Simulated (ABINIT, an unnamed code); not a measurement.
# SrCl2 (Fm-3m): G0W0 with ABINIT, start to end, part 3 of 3

Aim: the G0W0 gap of SrCl2 (Fm-3m) on PBE, step by step.

ABINIT 10.8.3.22 (patched build); PBE and many-body steps on it, plane waves. Known limits of the many-body steps: not at the basis limit; no spin-orbit coupling; coarse k mesh.

So far. Step 4 (Empty states on the mesh, 2×2×2 mesh, 163 bands): On this mesh the gap is 5.343 eV. Step 5 (Screening, 2×2×2 mesh, 149 bands, screening to 176.9 eV): Local fields lower ε∞ by 15 %. On a Γ-centred mesh this coarse the value itself is usually too large, while a short band sum pulls it down.

### Step 6. Self-energy, 2×2×2 mesh, 149 bands, screening to 176.9 eV

The self-energy is evaluated for the states that the input lists, and the levels follow from it, in one-shot runs by the linearised quasiparticle equation.

This step: G0W0 on PBE, plane waves, norm-conserving pseudopotentials.

Input file run.abi:

```
acell 3*1.0 Angstrom
rprim 
  -0.000000000000 3.488350000000 3.488350000000
  3.488350000000 -0.000000000000 3.488350000000
  3.488350000000 3.488350000000 -0.000000000000
ntypat 2
znucl 38 17
natom 3
typat 1 2 2
xred 
  0.000000000000 0.000000000000 0.000000000000
  0.250000000000 0.250000000000 0.250000000000
  0.750000000000 0.750000000000 0.750000000000
pp_dirpath "pseudos"
pseudos "Sr.upf, Cl.upf"
ecut 28
ngkpt 2 2 2
nshiftk 1
shiftk 0 0 0
kptopt 1
chksymbreak 0
istwfk *1
occopt 1
irdwfk 1
optdriver 4
nband 149
gwcalctyp 0
ecutsigx 28
symsigma 1
nkptgw 2
kptgw 
  0.5000000000 0.5000000000 0.0000000000
  0.0000000000 0.0000000000 0.0000000000
bdgw 
  10 14
  10 15
ecuteps 6.5
irdscr 1
ppmodel 1
indata_prefix "in"
outdata_prefix "out"
tmpdata_prefix "tmp"
```

On the command line:

```sh
> abinit run.abi > log
```

Numbers of over 12 decimals in the logs are rounded to 6 here.

Log:

```text
.Version 10.8.3.22 of ABINIT. v10.8.2 released Aug 2026.

 Symmetries : space group Fm -3 m (#225); Bravais cF (face-center cubic)
[... echo of the input left out ...]
== DATASET  1 ==================================================================
-   mpi_nproc: 1, omp_nthreads: -1 (-1 if OMP is not activated)

--- !DatasetInfo
iteration_state: {dtset: 1, }
dimensions: {natom: 3, nkpt: 3, mband: 149, nsppol: 1, nspinor: 1, nspden: 1, mpw: 4088, }
cutoff_energies: {ecut:  28.0, pawecutdg:  -1.0, }
electrons: {nelect:   2.40000000E+01, charge:   0.00000000E+00, occopt:   1.00000000E+00, tsmear:   1.00000000E-02, }

 SIGMA: Calculation of the GW corrections

 Based on a program developped by R.W. Godby, V. Olevano, G. Onida, and L. Reining.
 Incorporated in ABINIT by V. Olevano, G.-M. Rignanese, and M. Torrent.
.Using double precision arithmetic ; gwpc =  8

[... cell and pseudopotentials left out ...]
--------------------------------------------------------------------------------

 ==== K-mesh for the wavefunctions ====
 Number of points in the irreducible wedge :     3
[... list of points left out ...]
 Together with 48 symmetry operations and time-reversal symmetry
 yields     8 points in the full Brillouin Zone.

 ==== Q-mesh for screening function ====
 Number of points in the irreducible wedge :     3
[... list of points left out ...]
 Together with 48 symmetry operations and time-reversal symmetry
 yields     8 points in the full Brillouin Zone.

 vcoul_init : cutoff-mode = AUXILIARY_FUNCTION
 q-points for optical limit:   1
     1)      0.000010    0.000020    0.000030
 setmesh: FFT mesh size selected  =    45x   45x   45
          total number of points  =        91125

 Number of electrons calculated from density =   24.0000; Expected =   24.0000
 average of density, n =  0.041891
 r_s =    1.7862
 omega_plasma =   19.7432 [eV]

 === KS Band Gaps ===
  >>>> For spin  1
   Minimum direct gap =   5.5119 [eV], located at k-point      :   0.5000  0.5000  0.0000
   Fundamental gap    =   5.3429 [eV], Top of valence bands at :   0.5000  0.5000  0.0000
                                       Bottom of conduction at :   0.0000  0.0000  0.0000
 SIGMA fundamental parameters:
 PLASMON POLE MODEL  1
 number of plane-waves for SigmaX                 4015
 number of plane-waves for SigmaC and W            459
 number of plane-waves for wavefunctions          4015
 number of bands                                   149
 number of independent spin polarizations            1
 number of spinorial components                      1
 number of k-points in IBZ                           3
 number of q-points in IBZ                           3
 number of symmetry operations                      48
 number of k-points in BZ                            8
 number of q-points in BZ                            8
 number of frequencies for dSigma/dE                 9
 frequency step for dSigma/dE [eV]                0.25
 number of omega for Sigma on real axis              0
 max omega for Sigma on real axis  [eV]           0.00
 zcut for avoiding poles [eV]                     0.10

 EPSILON^-1 parameters (SCR file):
 dimension of the eps^-1 matrix on file            459
 dimension of the eps^-1 matrix used               459
 number of plane-waves for wavefunctions          4015
 number of bands                                   149
 number of q-points in IBZ                           3
 number of frequencies                               2
 number of real frequencies                          1
 number of imag frequencies                          1

 matrix elements of self-energy operator (all in [eV])

 Perturbative Calculation

--- !SelfEnergy_ee
iteration_state: {dtset: 1, }
kpoint     : [   0.500,    0.500,    0.000, ]
spin       : 1
KS_gap     :    5.512
QP_gap     :    7.892
Delta_QP_KS:    2.380
data: !SigmaeeData |
     Band     E0 <VxcDFT>   SigX SigC(E0)      Z dSigC/dE  Sig(E)    E-E0       E
       10   1.271 -14.390 -18.136   2.127   0.808  -0.238 -15.698  -1.308  -0.036
       11   1.271 -14.390 -18.136   2.127   0.808  -0.238 -15.698  -1.308  -0.036
       12   1.668 -14.805 -18.519   2.122   0.807  -0.239 -16.090  -1.285   0.383
       13   7.179  -8.452  -4.054  -3.126   0.861  -0.162  -7.357   1.096   8.275
       14   8.722 -11.003  -5.545  -3.495   0.850  -0.176  -9.334   1.669  10.391

--- !SelfEnergy_ee
iteration_state: {dtset: 1, }
kpoint     : [   0.000,    0.000,    0.000, ]
spin       : 1
KS_gap     :    5.677
QP_gap     :    7.768
Delta_QP_KS:    2.091
data: !SigmaeeData |
     Band     E0 <VxcDFT>   SigX SigC(E0)      Z dSigC/dE  Sig(E)    E-E0       E
       10   1.333 -14.472 -18.305   2.171   0.807  -0.239 -15.813  -1.341  -0.007
       11   1.333 -14.472 -18.305   2.171   0.807  -0.239 -15.813  -1.341  -0.007
       12   1.333 -14.472 -18.305   2.171   0.807  -0.239 -15.813  -1.341  -0.007
       13   7.010  -7.720  -3.616  -3.232   0.861  -0.162  -6.970   0.750   7.761
       14   7.776  -9.730  -4.691  -3.314   0.856  -0.168  -8.253   1.476   9.252
       15   7.776  -9.730  -4.691  -3.314   0.856  -0.168  -8.253   1.476   9.252

== END DATASET(S) ==============================================================
================================================================================

 -outvars: echo values of variables after computation  --------
           etotal      0.0000000000E+00
            nband         149
             nkpt           3
          spgroup         225
 [... the other variables as echoed above ...]

 Calculation completed.
```

Numbers from this step:

| Item | Value |
| --- | --- |
| G0W0 gap on the points computed | 7.378 eV |
| starting gap on the mesh | 5.343 eV |
| k of the valence top | 0.5, 0.5, 0 |
| k of the conduction bottom | 0, 0, 0 |
| Z at the valence top | 0.807 |
| Z at the conduction bottom | 0.861 |
| least direct G0W0 gap on the computed points | 7.768 eV |

The gap on the mesh goes from 5.34 eV to 7.38 eV, a correction of +2.04 eV.

Limits: finite bands, cutoff and mesh; no spin-orbit coupling; coarse k mesh. v1 is the top filled band, c1 the lowest empty one. The levels before and after the correction (eV, zero at the valence-band top of each column):

```csv
,conduction bottom,valence top
Kohn-Sham,5.34,0.00
G0W0,7.38,0.00
```

```csv
,level,energy (eV)
Kohn-Sham,(0.5 0.5 0) v3-v2,-0.396
Kohn-Sham,(0.5 0.5 0) v1,0.000
Kohn-Sham,(0.5 0.5 0) c1,5.512
Kohn-Sham,(0.5 0.5 0) c2,7.054
Kohn-Sham,Γ v3-v1,-0.334
Kohn-Sham,Γ c1,5.343
Kohn-Sham,Γ c2-c3,6.108
G0W0,(0.5 0.5 0) v3-v2,-0.419
G0W0,(0.5 0.5 0) v1,0.000
G0W0,(0.5 0.5 0) c1,7.892
G0W0,(0.5 0.5 0) c2,10.008
G0W0,Γ v3-v1,-0.390
G0W0,Γ c1,7.378
G0W0,Γ c2-c3,8.869
```

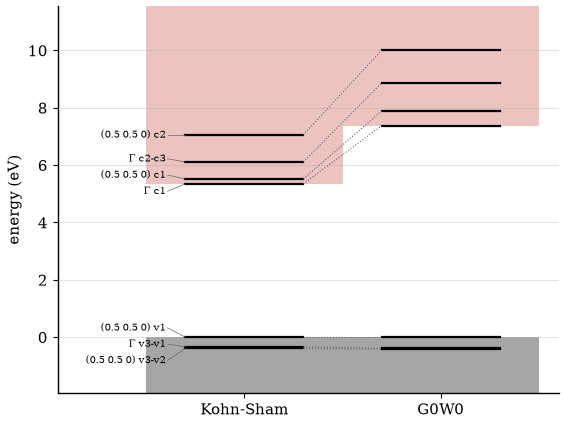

Levels before and after the correction. Shaded: valence and conduction bands.

### Step 8. Outcome

| Property | Result |
| --- | --- |
| PBE gap | 5.34 eV, indirect |
| G0W0 gap on the mesh | 7.38 eV |
| GW settings | 2×2×2 mesh, 149 bands, screening to 176.9 eV, Godby-Needs plasmon pole |
| known limits | not at the basis limit; no spin-orbit coupling; coarse k mesh |

In words: G0W0 moves the gap on the mesh from 5.34 eV to 7.38 eV (+2.04 eV), with Z of 0.81 and 0.86 at the edges. Local fields lower the RPA ε∞ on this mesh from 3.37 to 2.87; a Γ-centred mesh this coarse tends to raise both, most where the direct gap is narrow, while a short band sum lowers them. Only 2 of the mesh's irreducible points were corrected, so a valley elsewhere could overtake. Bands and cutoff are finite, so the gap is not at the basis limit. The miss can reach some tenths of an eV and take either sign; the mesh is an error of its own. In the G0W0 run levels were corrected at 2 k points alone, so a gap called «on the mesh» is the least over those, and an edge elsewhere would be missed. The 2×2×2 mesh is coarse for this cell, which bears on the long-range parts of exchange and screening. The many-body steps are scalar-relativistic: spin-orbit coupling is not in them.

[Paths, hosts, dates, memory and timing lines, banners, echoed tables and standing remarks are left out of the program output.]

[Logs are printed without paths, hosts, clocks, repeated set-up lines and the standing remarks that a program may print on its own settings, such as how far it seeks lower states.]

[Runs of the session that timed out or met a known fault of the program may be left out.]

[Hosts, paths, dates, database ids (printed as entryN), source tags and the programs' standing remarks are cut or masked in the printed files.]

[G0W0 gaps are taken among the corrected bands and points alone; a level outside them can change the order at an edge.]

[Where the unnamed code stands beside ABINIT at settings called matched, ABINIT's density can come from a denser mesh and the files from another edition; pairs whose starting gaps differed by over 0.03 eV were left out, so agreement reads better than it is.]
